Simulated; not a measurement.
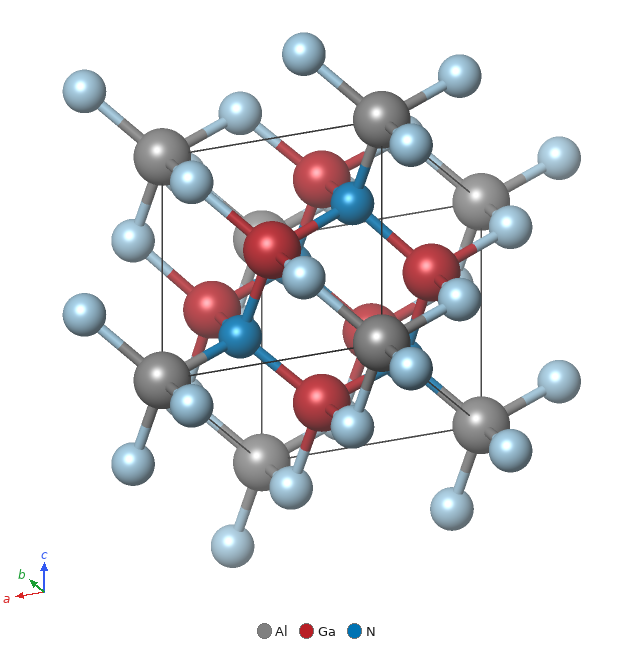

Shown here is a ball-and-stick view of the crystal, taken from a general direction. The box is the conventional unit cell; atoms on or close to its faces, edges and corners are drawn wherever they repeat. Every bond is drawn to its end, so some atoms lie outside the box, in fainter colours.

AlGa3N4, space group P-43m (No. 215), a = 4.47 Å, b = 4.47 Å, c = 4.47 Å, α = 90.00°, β = 90.00°, γ = 90.00°.

Run with DFT r2SCAN, scalar-relativistic, plane waves, PAW and these settings: an energy cutoff of 500 eV, Brillouin-zone sampling on a 6×6×6 mesh, Gaussian smearing of 0.02 eV, no spin polarisation.

Metal or not?

Answer. A semiconductor at this level, with a gap of 2.79 eV on the k-mesh (the true edges may lie between mesh points, so the gap can be somewhat smaller).

How far is the cell from zero pressure?

Answer. The computed pressure is -0.8 GPa (stretched: it would shrink).

The structure comes from a structure listed in the Materials Project. Earlier steps of the study, as a rule a relaxation of our own, may have changed the cell and positions, so they can lie some per cent off the listed ones. It was run through an electronic-structure code as a DFT input.

The r2SCAN single point behind this (8 atoms in its input) took 18 s of wall time on 2 threads of Intel Xeon at 2.5 GHz (Skylake/Cascade Lake), with a peak memory of 0.56 GiB. Launch command: `dft run input.yaml --threads 2 --pin off --max-ram 5120MiB --backend cpu --events-out ev --progress --plain --runs-dir out`. The host was shared, so the time is rough. The program was a development build.
